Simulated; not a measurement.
**C3H11GaN2: single points with varied inputs**

How do the results and run time of C3H11GaN2 respond when the settings are drawn wide?

The runs use an electronic-structure code, Gaussian basis; the settings change from run to run.

### 1 The relaxed structure

An earlier PBE0-D4 in a triple-zeta def2 set relaxation fixed the geometry.

SMILES `CC(N)(N)[CH2][GaH2]`, 17 atoms, charge 0, spin multiplicity 1.

Atoms are counted from 1 here; the program's logs count them from 0.

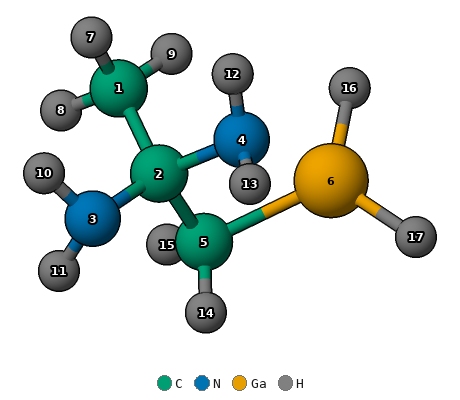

The structure; carbon teal, nitrogen blue, gallium amber, hydrogen grey; atoms are numbered from 1 in the order of the file.

Geometry (Å):

```mol
C3H11GaN2
  3D, bonds by distance, orders not assigned

 17 16  0  0  0  0  0  0  0  0999 V2000
    0.0278   -1.5533    0.2460 C   0  0
    0.2899   -0.1693   -0.3295 C   0  0
    1.2680   -0.1709   -1.4006 N   0  0
    0.8027    0.6875    0.7983 N   0  0
   -1.0126    0.5275   -0.7222 C   0  0
   -1.2169    1.3895    1.0936 Ga  0  0
    0.9600   -2.0134    0.5925 H   0  0
   -0.4015   -2.1930   -0.5261 H   0  0
   -0.6702   -1.5104    1.0851 H   0  0
    1.9312   -0.9325   -1.3153 H   0  0
    0.8073   -0.2510   -2.2962 H   0  0
    1.3720    0.1738    1.4616 H   0  0
    1.3800    1.4194    0.3960 H   0  0
   -0.8206    1.2888   -1.4836 H   0  0
   -1.7613   -0.1683   -1.1008 H   0  0
   -1.8028    0.5172    2.2726 H   0  0
   -1.1529    2.9583    1.2286 H   0  0
  1  2  8  0
  2  3  8  0
  2  4  8  0
  2  5  8  0
  5  6  8  0
  1  7  8  0
  1  8  8  0
  1  9  8  0
  3 10  8  0
  3 11  8  0
  4 12  8  0
  4 13  8  0
  5 14  8  0
  5 15  8  0
  6 16  8  0
  6 17  8  0
M  END
```

### 2 MP2/def2-SVPD

This run has correlated electrons set to all.

Contents of in.yaml:

```yaml
crystal:
  periodic: [false, false, false]
  atoms:
    - {symbol: C, position_ang: [0.027780, -1.553309, 0.246038]}
    - {symbol: C, position_ang: [0.289907, -0.169267, -0.329480]}
    - {symbol: N, position_ang: [1.268039, -0.170856, -1.400628]}
    - {symbol: N, position_ang: [0.802695, 0.687486, 0.798299]}
    - {symbol: C, position_ang: [-1.012605, 0.527470, -0.722201]}
    - {symbol: Ga, position_ang: [-1.216921, 1.389532, 1.093611]}
    - {symbol: H, position_ang: [0.959964, -2.013351, 0.592537]}
    - {symbol: H, position_ang: [-0.401516, -2.193010, -0.526139]}
    - {symbol: H, position_ang: [-0.670202, -1.510358, 1.085060]}
    - {symbol: H, position_ang: [1.931213, -0.932498, -1.315292]}
    - {symbol: H, position_ang: [0.807312, -0.251017, -2.296228]}
    - {symbol: H, position_ang: [1.371969, 0.173775, 1.461650]}
    - {symbol: H, position_ang: [1.379985, 1.419399, 0.395975]}
    - {symbol: H, position_ang: [-0.820598, 1.288834, -1.483604]}
    - {symbol: H, position_ang: [-1.761311, -0.168303, -1.100797]}
    - {symbol: H, position_ang: [-1.802824, 0.517194, 2.272596]}
    - {symbol: H, position_ang: [-1.152876, 2.958289, 1.228604]}
basis:
  gaussian: {orbitals: def2-SVPD}
hamiltonian: {xc: {name: HF}}
correlation: {method: mp2, electrons: all}
```

Run with:

```sh
$ dft run in.yaml --threads 2 --pin off --events-out ev --progress --plain --max-ram 22528MiB --backend cpu
```

The log of the run:

```text
Functional definition: HF
  name "HF"
  cite "Fock, Z. Phys. 61, 126 (1930) doi:10.1007/BF01340294"
  parent pbe
  exchange = exact_x
  correlation = 0
2224 factors; integrals over basis functions are off by at most 1.4e-3 eV
mean field evaluation 1: about -58547.0886 eV, gradient 4.1e1 eV
mean field evaluation 2: about -58547.4220 eV, gradient 4.1e1 eV
mean field evaluation 4: about -58551.9474 eV, gradient 4.4e0 eV
mean field evaluation 8: about -58552.0125 eV, gradient 2.3e-1 eV
mean field -58552.01276387 eV, -2151.7467810927 hartree, gradient 1.1e-6 eV, S^2 0.000000; 0 other end points of the search recorded, 0 dependent functions left out
reference -58552.01276387 eV, -2151.7467810927 hartree; 37, 37 occupied and 189, 189 virtual orbitals, 2224 factors
second order -30.51057200 eV of doubles, -0.00000000 eV of singles
Total energy: -58582.52333587 eV, -2152.8680239329 hartree
```

Wall time 9 s (2 threads of AMD EPYC 7R13, shared host); peak memory 0.91 GiB.

### 3 CCSD(T)/6-31G

in.yaml: that of step 2 with these lines changed.

```diff
@@ -21,4 +21,4 @@
 basis:
-  gaussian: {orbitals: def2-SVPD}
+  gaussian: {orbitals: 6-31G}
 hamiltonian: {xc: {name: HF}}
-correlation: {method: mp2, electrons: all}
+correlation: {method: ccsd_t}
```

The command is unchanged.

The log of the run (excerpt; [...] marks lines left out):

```text
Functional definition: HF
  name "HF"
  cite "Fock, Z. Phys. 61, 126 (1930) doi:10.1007/BF01340294"
  parent pbe
[...]
1247 factors; integrals over basis functions are off by at most 5.5e-4 eV
[...]
mean field -58551.35414831 eV, -2151.7225774173 hartree, gradient 5.0e-6 eV, S^2 0.000000; 0 other end points of the search recorded, 0 dependent functions left out
14 core orbitals not correlated: weight in the atoms' cores, before any rotation towards them, 1.000 or more for the frozen orbitals, at most 0.000 for the correlated occupied ones
reference -58551.35414831 eV, -2151.7225774173 hartree; 23, 23 occupied and 59, 59 virtual orbitals, 1247 factors
second order -19.48628294 eV of doubles, -0.00000000 eV of singles
cycle   1  -19.84199723 eV  change   -3.6e-1 eV  update   1.1e-1
[...]
cycle   8  -20.67184243 eV  change    2.0e-5 eV  update   4.9e-5
perturbative correction -0.46558345 eV, -0.0171098762 hartree
Total energy: -58572.49157419 eV, -2152.4993634907 hartree
```

It took 8.1 s on 2 threads of AMD EPYC 7R13, shared host.

T1 0.010.

### 4 r2SCAN/def2-SVPD

Set apart from the defaults: atoms shaken by 0.15 Å, D3(BJ) with three-body dispersion, relativity set to scalar.

Contents of in.yaml:

```yaml
crystal:
  periodic: [false, false, false]
  atoms:
    - {symbol: C, position_ang: [-0.022068, -1.413275, 0.560149]}
    - {symbol: C, position_ang: [-0.044790, -0.320098, -0.257042]}
    - {symbol: N, position_ang: [1.361909, -0.086354, -1.205482]}
    - {symbol: N, position_ang: [0.765321, 0.539210, 0.759376]}
    - {symbol: C, position_ang: [-1.180277, 0.572931, -0.711708]}
    - {symbol: Ga, position_ang: [-1.122200, 1.416899, 1.137405]}
    - {symbol: H, position_ang: [0.974252, -2.278919, 0.850423]}
    - {symbol: H, position_ang: [-0.381399, -2.052007, -0.645035]}
    - {symbol: H, position_ang: [-0.571770, -1.548647, 1.107392]}
    - {symbol: H, position_ang: [1.882313, -0.956005, -1.420283]}
    - {symbol: H, position_ang: [0.887295, 0.023604, -2.355057]}
    - {symbol: H, position_ang: [1.377038, 0.041626, 1.299090]}
    - {symbol: H, position_ang: [1.341545, 0.987610, 0.473204]}
    - {symbol: H, position_ang: [-0.982629, 1.324127, -1.562490]}
    - {symbol: H, position_ang: [-1.727903, -0.389348, -1.289247]}
    - {symbol: H, position_ang: [-1.574997, 0.441814, 2.247851]}
    - {symbol: H, position_ang: [-1.412356, 2.894355, 1.252885]}
basis:
  gaussian: {orbitals: def2-SVPD}
hamiltonian: {xc: {name: r2SCAN}, dispersion: d3bjatm, pseudopotentials: {relativity: scalar}}
output: {forces: true}
```

Launched as before.

The log of the run (excerpt; [...] marks lines left out):

```text
Functional definition: r2SCAN
  name "r2SCAN"
  cite "Furness, Kaplan, Ning, Perdew & Sun, J. Phys. Chem. Lett. 11, 8208 (2020) doi:10.1021/acs.jpclett.0c02405"
  cite "Furness, Kaplan, Ning, Perdew & Sun, J. Phys. Chem. Lett. 11, 9248 (2020) doi:10.1021/acs.jpclett.0c03077"
  parent r2scan
[...]
1976 factors; their error is unknown
[...]
mean field -59033.59865051 eV, -2169.4447359957 hartree, gradient 6.4e-6 eV, S^2 0.000000; 0 other end points of the search recorded, 0 dependent functions left out
[...]
reference -59033.59866840 eV, -2169.4447366535 hartree; 37, 37 occupied and 189, 189 virtual orbitals, 1976 factors
Total energy: -59033.72477732 eV, -2169.4493710708 hartree
Relativity: scalar
Atom 0 at    -0.022068    -1.413275     0.560149 Å, force    18.220515    -6.602240   -22.054978 eV/Å
[...]
Atom 7 at    -0.381399    -2.052007    -0.645035 Å, force     0.077158    -0.199992     3.386511 eV/Å
Atom 8 at    -0.571770    -1.548647     1.107392 Å, force   -19.652563    -4.445505    19.086502 eV/Å
Atom 9 at     1.882313    -0.956005    -1.420283 Å, force    -0.262981    -0.245657     0.525190 eV/Å
Atom 10 at     0.887295     0.023604    -2.355057 Å, force     1.740662    -0.238849     4.011957 eV/Å
Atom 11 at     1.377038     0.041626     1.299090 Å, force     0.935021    -2.813776     2.823771 eV/Å
Atom 12 at     1.341545     0.987610     0.473204 Å, force    15.496257    14.299512   -10.041686 eV/Å
Atom 13 at    -0.982629     1.324127    -1.562490 Å, force     0.474953    -1.162506     1.253498 eV/Å
Atom 14 at    -1.727903    -0.389348    -1.289247 Å, force    -0.165818     2.802724     1.463710 eV/Å
Atom 15 at    -1.574997     0.441814     2.247851 Å, force    -0.148280    -0.117199     0.257330 eV/Å
Atom 16 at    -1.412356     2.894355     1.252885 Å, force     0.301284     0.676830    -0.027989 eV/Å
Dipole moment:     0.562719    -0.474264    -0.189898 e Å
```

Wall time 11 s (2 threads of AMD EPYC 7R13, shared host).

Largest force 29.360 eV/Å, dipole 3.65 D.

### 5 r2SCANh/cc-pVDZ

Set apart from the defaults: atoms shaken by 0.15 Å, D3(BJ) with three-body dispersion, high accuracy.

Contents of in.yaml:

```yaml
crystal:
  periodic: [false, false, false]
  atoms:
    - {symbol: C, position_ang: [0.117483, -1.257109, 0.059804]}
    - {symbol: C, position_ang: [0.443399, -0.010890, -0.278901]}
    - {symbol: N, position_ang: [1.374738, -0.008383, -1.272998]}
    - {symbol: N, position_ang: [0.419260, 0.519424, 1.212100]}
    - {symbol: C, position_ang: [-1.199439, 0.636548, -0.875558]}
    - {symbol: Ga, position_ang: [-1.346355, 1.375874, 1.215088]}
    - {symbol: H, position_ang: [0.911562, -1.886433, 0.856162]}
    - {symbol: H, position_ang: [-0.639061, -2.349962, -0.339070]}
    - {symbol: H, position_ang: [-0.541141, -1.220010, 0.961040]}
    - {symbol: H, position_ang: [1.825499, -1.004528, -1.444630]}
    - {symbol: H, position_ang: [0.812638, -0.220281, -2.583890]}
    - {symbol: H, position_ang: [1.260413, 0.034717, 1.568074]}
    - {symbol: H, position_ang: [1.257988, 1.244711, 0.359967]}
    - {symbol: H, position_ang: [-0.905141, 1.000936, -1.446335]}
    - {symbol: H, position_ang: [-1.872032, -0.298907, -1.019348]}
    - {symbol: H, position_ang: [-1.520688, 0.427274, 2.108893]}
    - {symbol: H, position_ang: [-1.070490, 2.907198, 1.106686]}
basis:
  gaussian: {orbitals: cc-pVDZ}
hamiltonian: {xc: {name: r2SCANh}, dispersion: d3bjatm}
accuracy: high
output: {forces: true}
```

Launched as before.

The log of the run (excerpt; [...] marks lines left out):

```text
Functional definition: r2SCANh
  name "r2SCANh"
  cite "Bursch, Neugebauer, Ehlert & Grimme, J. Chem. Phys. 156, 134105 (2022) doi:10.1063/5.0086040"
  cite "Furness, Kaplan, Ning, Perdew & Sun, J. Phys. Chem. Lett. 11, 8208 (2020) doi:10.1021/acs.jpclett.0c02405"
  cite "Furness, Kaplan, Ning, Perdew & Sun, J. Phys. Chem. Lett. 11, 9248 (2020) doi:10.1021/acs.jpclett.0c03077"
  parent r2scan
[...]
3834 factors; integrals over basis functions are off by at most 4.5e-9 eV
[...]
mean field -58626.94133162 eV, -2154.5003551688 hartree, gradient 3.7e-8 eV, S^2 0.000000; 0 other end points of the search recorded, 0 dependent functions left out
[...]
reference -58626.94133256 eV, -2154.5003552036 hartree; 37, 37 occupied and 115, 115 virtual orbitals, 3834 factors
Total energy: -58627.07824412 eV, -2154.5053866106 hartree
[...]
Atom 7 at    -0.639061    -2.349962    -0.339070 Å, force     2.684093     3.425111    -0.530953 eV/Å
Atom 8 at    -0.541141    -1.220010     0.961040 Å, force    -0.515970     0.053255    -0.607130 eV/Å
Atom 9 at     1.825499    -1.004528    -1.444630 Å, force    -0.725010     2.385834     1.484589 eV/Å
Atom 10 at     0.812638    -0.220281    -2.583890 Å, force     1.302274     1.527539     4.681691 eV/Å
Atom 11 at     1.260413     0.034717     1.568074 Å, force    -0.608314    -0.017932     0.943224 eV/Å
Atom 12 at     1.257988     1.244711     0.359967 Å, force    -1.857712    -0.517291     3.648845 eV/Å
Atom 13 at    -0.905141     1.000936    -1.446335 Å, force    14.276960    19.735877   -30.541320 eV/Å
Atom 14 at    -1.872032    -0.298907    -1.019348 Å, force     1.496680     1.640837    -0.246425 eV/Å
Atom 15 at    -1.520688     0.427274     2.108893 Å, force    -2.343966    -3.973340     4.374096 eV/Å
Atom 16 at    -1.070490     2.907198     1.106686 Å, force    -0.306464     0.107886     0.468381 eV/Å
Dipole moment:     0.414760    -0.484553    -0.163395 e Å
```

Run time: 27 s. Hardware: 2 threads of AMD EPYC 7R13, shared host; peak memory 1.1 GiB.

Largest force 41.439 eV/Å, dipole 3.16 D.

### 6 rPW86-PBE/aug-cc-pVDZ

Set apart from the defaults: multiplicity 3, restricted open-shell orbitals, D3(BJ) with three-body dispersion, high accuracy.

Contents of in.yaml:

```yaml
crystal:
  periodic: [false, false, false]
  atoms:
    - {symbol: C, position_ang: [0.027780, -1.553309, 0.246038]}
    - {symbol: C, position_ang: [0.289907, -0.169267, -0.329480]}
    - {symbol: N, position_ang: [1.268039, -0.170856, -1.400628]}
    - {symbol: N, position_ang: [0.802695, 0.687486, 0.798299]}
    - {symbol: C, position_ang: [-1.012605, 0.527470, -0.722201]}
    - {symbol: Ga, position_ang: [-1.216921, 1.389532, 1.093611]}
    - {symbol: H, position_ang: [0.959964, -2.013351, 0.592537]}
    - {symbol: H, position_ang: [-0.401516, -2.193010, -0.526139]}
    - {symbol: H, position_ang: [-0.670202, -1.510358, 1.085060]}
    - {symbol: H, position_ang: [1.931213, -0.932498, -1.315292]}
    - {symbol: H, position_ang: [0.807312, -0.251017, -2.296228]}
    - {symbol: H, position_ang: [1.371969, 0.173775, 1.461650]}
    - {symbol: H, position_ang: [1.379985, 1.419399, 0.395975]}
    - {symbol: H, position_ang: [-0.820598, 1.288834, -1.483604]}
    - {symbol: H, position_ang: [-1.761311, -0.168303, -1.100797]}
    - {symbol: H, position_ang: [-1.802824, 0.517194, 2.272596]}
    - {symbol: H, position_ang: [-1.152876, 2.958289, 1.228604]}
basis:
  gaussian: {orbitals: aug-cc-pVDZ}
magnetization: {spin_polarized: false, initial_magnetization: 2}
hamiltonian: {xc: {name: rPW86-PBE}, dispersion: d3bjatm}
accuracy: high
```

Same command.

The log of the run (excerpt; [...] marks lines left out):

```text
Functional definition: rPW86-PBE
  name "rPW86-PBE"
  cite "Murray, Lee & Langreth, J. Chem. Theory Comput. 5, 2754 (2009) doi:10.1021/ct900365q"
  cite "Perdew, Burke & Ernzerhof, Phys. Rev. Lett. 77, 3865 (1996) doi:10.1103/PhysRevLett.77.3865"
  parent pbe
[...]
4927 factors; integrals over basis functions are off by at most 4.6e-9 eV
[...]
mean field -58678.74180811 eV, -2156.4039875682 hartree, gradient 2.2e-8 eV, S^2 2.000000; 12 other end points of the search recorded, 0 dependent functions left out
reference -58678.74182735 eV, -2156.4039882755 hartree; 38, 36 occupied and 212, 214 virtual orbitals, 4927 factors
Total energy: -58679.17397603 eV, -2156.4198694466 hartree
```

Run time: 4.2 min. Hardware: 2 threads of AMD EPYC 7R13, shared host; peak memory 3.1 GiB.

### 7 revPBE0/def2-mTZVPP

Options: a grid of angular degree 23, D3(BJ) dispersion, the search for lower states set to full.

in.yaml: that of step 6 with these lines changed.

```diff
@@ -21,5 +21,4 @@
 basis:
-  gaussian: {orbitals: aug-cc-pVDZ}
-magnetization: {spin_polarized: false, initial_magnetization: 2}
-hamiltonian: {xc: {name: rPW86-PBE}, dispersion: d3bjatm}
-accuracy: high
+  gaussian: {orbitals: def2-mTZVPP, final_grid: {core_spheres: 8, valence_spheres: 7, degree: 23}}
+hamiltonian: {xc: {name: revPBE0}, dispersion: d3bj}
+scf: {lower_state_search: full}
```

Same command.

The log of the run (excerpt; [...] marks lines left out):

```text
Functional definition: revPBE0
  name "revPBE0"
  cite "Zhang & Yang, Phys. Rev. Lett. 80, 890 (1998) doi:10.1103/PhysRevLett.80.890"
  cite "Adamo & Barone, J. Chem. Phys. 110, 6158 (1999) doi:10.1063/1.478522"
  cite "Perdew, Burke & Ernzerhof, Phys. Rev. Lett. 77, 3865 (1996) doi:10.1103/PhysRevLett.77.3865"
[...]
1912 factors; their error is unknown
[...]
mean field -58644.08398309 eV, -2155.1303359906 hartree, gradient 8.0e-5 eV, S^2 0.000000; 0 other end points of the search recorded, 0 dependent functions left out
reference -58644.08402436 eV, -2155.1303375073 hartree; 37, 37 occupied and 159, 159 virtual orbitals, 1912 factors
Total energy: -58644.99874453 eV, -2155.1639528535 hartree
```

Wall time 3.1 s (2 threads of AMD EPYC 7R13, shared host).

### 8 RPBE/def2-TZVP

Set apart from the defaults: charge +1, multiplicity 2, atoms shaken by 0.15 Å, D3(BJ) dispersion.

Contents of in.yaml:

```yaml
crystal:
  periodic: [false, false, false]
  atoms:
    - {symbol: C, position_ang: [0.091763, -1.730394, 0.086463]}
    - {symbol: C, position_ang: [0.329590, -0.069603, -0.328187]}
    - {symbol: N, position_ang: [1.247352, -0.185176, -1.218185]}
    - {symbol: N, position_ang: [0.969223, 0.539297, 0.576360]}
    - {symbol: C, position_ang: [-1.226971, 0.829273, -0.854880]}
    - {symbol: Ga, position_ang: [-1.157892, 1.540283, 0.836544]}
    - {symbol: H, position_ang: [0.703301, -2.057904, 0.926399]}
    - {symbol: H, position_ang: [-0.116397, -2.135106, -0.524352]}
    - {symbol: H, position_ang: [-0.643683, -1.388411, 1.015459]}
    - {symbol: H, position_ang: [1.847857, -0.537520, -1.142215]}
    - {symbol: H, position_ang: [0.922477, -0.197868, -2.110865]}
    - {symbol: H, position_ang: [1.317107, 0.174451, 1.568219]}
    - {symbol: H, position_ang: [1.317962, 1.397789, 0.276708]}
    - {symbol: H, position_ang: [-0.633662, 1.179632, -1.240014]}
    - {symbol: H, position_ang: [-1.904173, -0.080846, -1.228830]}
    - {symbol: H, position_ang: [-1.836440, 0.708853, 2.088743]}
    - {symbol: H, position_ang: [-1.384373, 2.926188, 1.105085]}
basis:
  gaussian: {orbitals: def2-TZVP}
total_charge: 1
magnetization: {spin_polarized: true, initial_magnetization: 1}
hamiltonian: {xc: {name: RPBE}, dispersion: d3bj}
output: {forces: true}
```

Same command.

The log of the run (excerpt; [...] marks lines left out):

```text
Functional definition: RPBE
  name "RPBE"
  cite "Hammer, Hansen & Nørskov, Phys. Rev. B 59, 7413 (1999) doi:10.1103/PhysRevB.59.7413"
  cite "Perdew, Burke & Ernzerhof, Phys. Rev. Lett. 77, 3865 (1996) doi:10.1103/PhysRevLett.77.3865"
[...]
1702 factors; their error is unknown
[...]
mean field -58622.92784140 eV, -2154.3528621238 hartree, gradient 7.0e-5 eV, S^2 0.752931; 5 other end points of the search recorded, 0 dependent functions left out
[...]
reference -58622.92789042 eV, -2154.3528639252 hartree; 37, 36 occupied and 232, 233 virtual orbitals, 1702 factors
Total energy: -58625.04551087 eV, -2154.4306850414 hartree
Atom 0 at     0.091763    -1.730394     0.086463 Å, force     5.848512    20.555082    29.321887 eV/Å
Atom 1 at     0.329590    -0.069603    -0.328187 Å, force    -6.067317    -7.128055    -0.789751 eV/Å
[...]
Atom 7 at    -0.116397    -2.135106    -0.524352 Å, force    -9.047045   -17.156005   -25.016496 eV/Å
Atom 8 at    -0.643683    -1.388411     1.015459 Å, force    -0.251351    -1.180450    -2.598774 eV/Å
Atom 9 at     1.847857    -0.537520    -1.142215 Å, force    36.468325   -20.584897     5.727778 eV/Å
Atom 10 at     0.922477    -0.197868    -2.110865 Å, force    -0.943027    -0.160931    -3.913126 eV/Å
Atom 11 at     1.317107     0.174451     1.568219 Å, force    -1.201181     1.003794    -2.540799 eV/Å
Atom 12 at     1.317962     1.397789     0.276708 Å, force     1.791554     1.816563    -0.239866 eV/Å
Atom 13 at    -0.633662     1.179632    -1.240014 Å, force    17.875343    12.358660   -15.244443 eV/Å
Atom 14 at    -1.904173    -0.080846    -1.228830 Å, force     1.363599     2.529705     0.295727 eV/Å
Atom 15 at    -1.836440     0.708853     2.088743 Å, force     0.640846    -0.045253    -0.457721 eV/Å
Atom 16 at    -1.384373     2.926188     1.105085 Å, force     0.338820     2.893947     0.488968 eV/Å
Dipole moment:     1.059030    -0.647550    -0.476205 e Å
```

It took 16 s on 2 threads of AMD EPYC 7R13, shared host.

Largest force 42.267 eV/Å, ⟨S²⟩ 0.753.

(Part 1 of 2 ends here.)
